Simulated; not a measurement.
```
CELL_PARAMETERS angstrom
3.20616 0.00000 0.00000
0.00000 5.45784 0.00000
0.00000 0.00000 5.47760
ATOMIC_POSITIONS crystal
Ga 0.00000 0.00000 0.00000
Ga 0.50000 0.50000 0.50000
Sb 0.00000 0.00000 0.50000
Sb 0.50000 0.50000 0.00000
```

Space group Immm; a point of a scan over the structure, not its minimum; a structure from a database of computed crystals, not necessarily the ambient phase; changed on purpose from its base cell (strain +e along x and -e along y -0.0267, strain +e along z and -e/2 along x and y -0.0500); PAW files of the earlier set (soft_1).

Computed with DFT PBE, scalar-relativistic, plane waves, PAW.

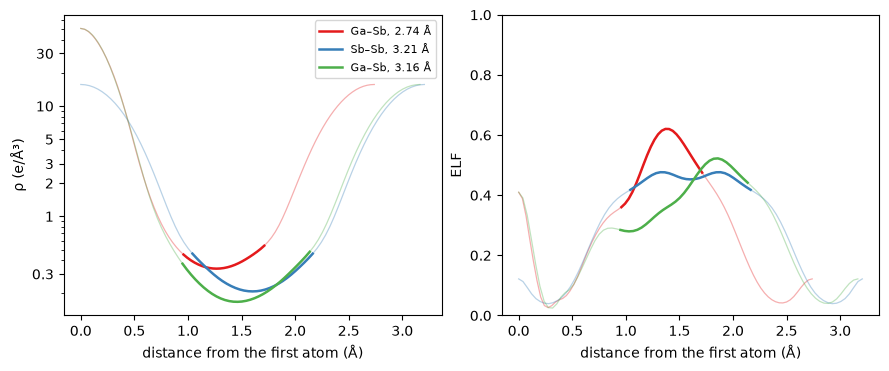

GaSb. Valence charge density (pseudo) and ELF along straight lines between neighbouring atoms. Thin, pale parts lie inside the atomic spheres.

Core electrons are frozen (PAW), and the valence fields are smoothed inside the atomic spheres.

Q: Compare the contacts.

A: Ga–Sb (2.74 Å): ρ is about 0.35 e/Å³ halfway; the ELF peaks at about 0.60 between the atoms.
Sb–Sb (3.21 Å): ρ is about 0.21 e/Å³ halfway; the ELF is about 0.45 at the midpoint.
Ga–Sb (3.16 Å): ρ at the midpoint is about 0.18 e/Å³; the ELF is about 0.45 at the midpoint; no localised pair shows between them.

Run time: a run of the PBE single point behind this (2 atoms in its input) took 21 s of wall time on 2 threads of Intel Xeon Platinum 8488C (Sapphire Rapids), with a peak memory of 0.73 GiB. The command was `dft run input.yaml --threads 2 --pin off --max-ram 4096MiB --backend cpu --events-out ev --progress --plain --runs-dir out`. The host was shared, so the time is rough. The program was a development build.
